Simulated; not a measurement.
## Single-point calculation, with input and output: C$_{2}$H$_{8}$AlN

- system: C$_{2}$H$_{8}$AlN
- method: RKS PBE0-D4/def2-TZVPP

The geometry is the product side of a reaction. The reaction was set up to form N2–H5 and to break Al1–N2 and C4–H5 (atoms counted from 1 in the order of the input); sticks are drawn by distance alone. The geometry comes from this level: PBE0-D4/def2-TZVP.

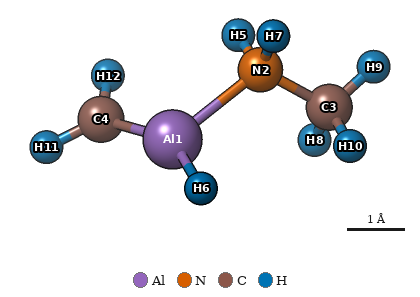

*The structure (ball-and-stick view, seen at a tilt; atoms are numbered from 1 in the order of the input). Sticks mark near contacts.*

Bond lengths as drawn: Al–C 1.80 Å, Al–H 1.59 Å, Al–N 2.03 Å, C–H 1.09 Å, C–N 1.47 Å and H–N 1.02 Å.

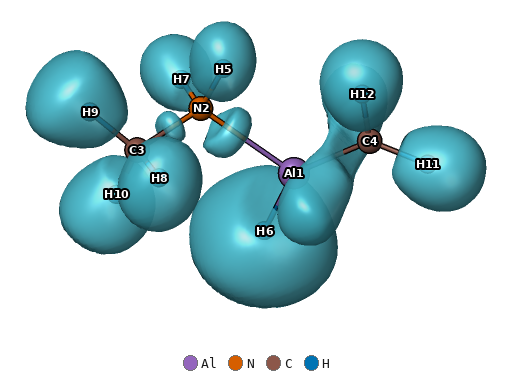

*Isosurface of the electron localisation function at 0.85 (cyan), seen at an oblique angle. Core shells and regions of very low density are left out.*

The ELF exceeds this value in one region between bonded Al–C atoms (shared pairs), one region between bonded C–N atoms (shared pairs), eight regions around hydrogen nuclei and one lobe of the valence shell of N pointing towards Al. C–Al (1.80 Å): the ELF peaks at about 0.95 in the valence shell of C, 0.7 Å from its nucleus, and is about 0.65 at the midpoint.

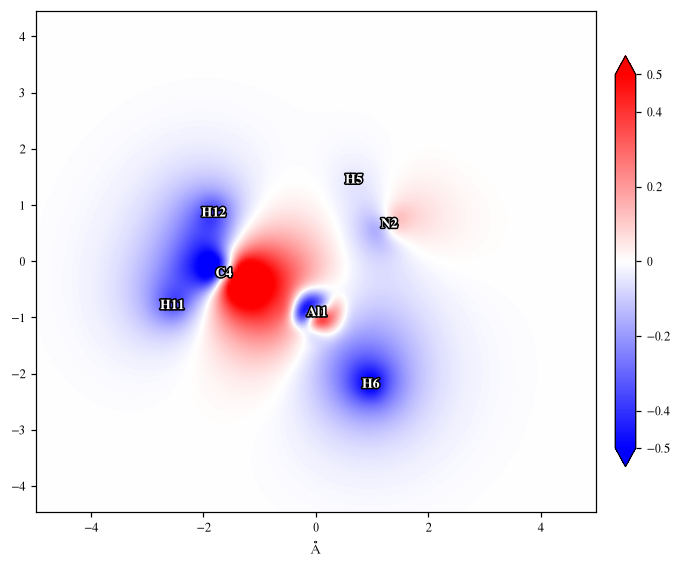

*One frontier orbital on the plane of atoms N2, Al1 and C4 (values in Å⁻³ᐟ²; the overall sign is arbitrary).*

The HOMO−1, at −7.68 eV. Its weight (Hirshfeld) is mainly on C4 (45 %), Al1 (25 %) and H6 (15 %).

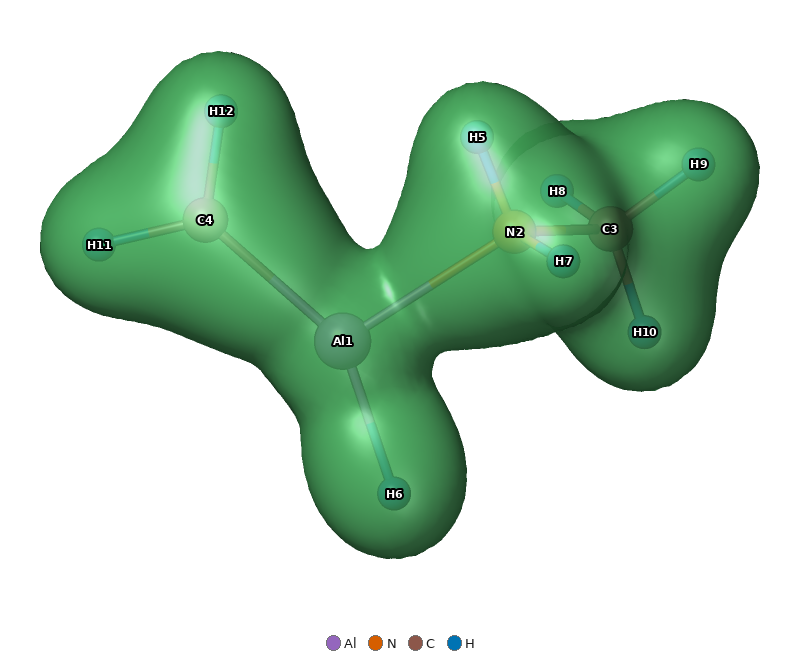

*Isosurface of the electron density at 0.2 e/Å³ (green), seen at a tilt.*

At this value the surface is in one piece. On the grid the lowest density along these lines, outside the cores, is 1.7 e/Å³ (C–N, 1.47 Å), 0.75 e/Å³ (C–Al, 1.80 Å), 0.4 e/Å³ (Al–N, 2.03 Å) and 2.3 e/Å³ (N–H, 1.02 Å).

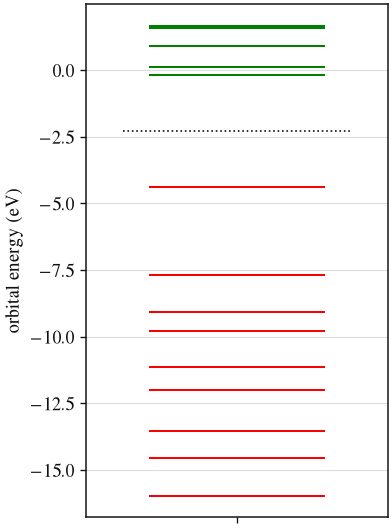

*Orbital energies near the frontier; the dotted line parts filled from empty levels, and levels within 0.02 eV of each other stand side by side.*

Highest filled −4.37 eV, lowest empty −0.19 eV, 4.18 eV apart.

The input that produced these results follows, with the program's output.

The input
```yaml
crystal:
  periodic: [false, false, false]
  atoms:
    - {symbol: Al, position_ang: [-1.084780, 0.353348, 0.778009]}
    - {symbol: N, position_ang: [0.646258, -0.548271, 0.233788]}
    - {symbol: C, position_ang: [0.605013, -1.267852, -1.051856]}
    - {symbol: C, position_ang: [-0.780761, 2.125478, 0.679734]}
    - {symbol: H, position_ang: [1.291954, 0.236161, 0.181869]}
    - {symbol: H, position_ang: [-2.088213, -0.848331, 1.036034]}
    - {symbol: H, position_ang: [0.994663, -1.162749, 0.963483]}
    - {symbol: H, position_ang: [0.287535, -0.571530, -1.827481]}
    - {symbol: H, position_ang: [1.576593, -1.690157, -1.316789]}
    - {symbol: H, position_ang: [-0.131226, -2.068645, -0.985534]}
    - {symbol: H, position_ang: [-1.507275, 2.902503, 0.900771]}
    - {symbol: H, position_ang: [0.190340, 2.540147, 0.407973]}
basis:
  gaussian: {orbitals: def2-TZVPP}
hamiltonian: {xc: pbe0, dispersion: d4}
output: {orbitals: {seedname: orbitals}}
```

Launched with:
```bash
dft run in.yaml --threads 4 --pin off --events-out ev --progress --plain --max-ram 9574MiB
```

What the program printed
```
Functional definition: PBE0
  name "PBE0"
  cite "Adamo & Barone, J. Chem. Phys. 110, 6158 (1999) doi:10.1063/1.478522"
  cite "Perdew, Burke & Ernzerhof, Phys. Rev. Lett. 77, 3865 (1996) doi:10.1103/PhysRevLett.77.3865"
  parent pbe
  parameter a = 0.25
  parameter kappa = 0.804
  parameter beta = 0.06672455060314922
  exchange = (1 - a)*pbe_x(kappa = kappa, mu = beta*pi^2/3) + a*exact_x
  correlation = pbe_c(beta = beta)
1287 factors; their error is unknown
mean field evaluation 1: about -10268.4605 eV, gradient 8.1e1 eV
mean field evaluation 2: about -10237.4140 eV, gradient 1.1e2 eV
mean field evaluation 4: about -10283.6236 eV, gradient 1.4e1 eV
mean field evaluation 8: about -10284.0269 eV, gradient 1.4e-1 eV
mean field evaluation 16: about -10284.0297 eV, gradient 4.6e-4 eV
mean field -10284.02973884 eV, -377.9311221367 hartree, gradient 1.6e-5 eV, S^2 0.000000; 0 other end points of the search recorded, 0 dependent functions left out
reference -10284.02977388 eV, -377.9311234242 hartree; 20, 20 occupied and 227, 227 virtual orbitals, 1287 factors
Total energy: -10284.20108203 eV, -377.9374188827 hartree
```

Results in brief

```json
{"quantity": "outcome", "value": "converged"}
{"quantity": "total energy", "value": "−10284.2011 eV"}
{"quantity": "mean-field energy", "value": "−10284.0298 eV"}
{"quantity": "dispersion energy", "value": "−0.1713 eV"}
{"quantity": "SCF solution under orbital rotations", "value": "stable"}
{"quantity": "HOMO", "value": "−4.37 eV"}
{"quantity": "LUMO", "value": "−0.19 eV"}
{"quantity": "hardware", "value": "4 threads of Intel Xeon @ 2.50GHz, 180 GiB of memory available, shared host"}
{"quantity": "wall time", "value": "4.7 s (CPU time 16 s)"}
{"quantity": "peak memory", "value": "0.52 GiB"}
```
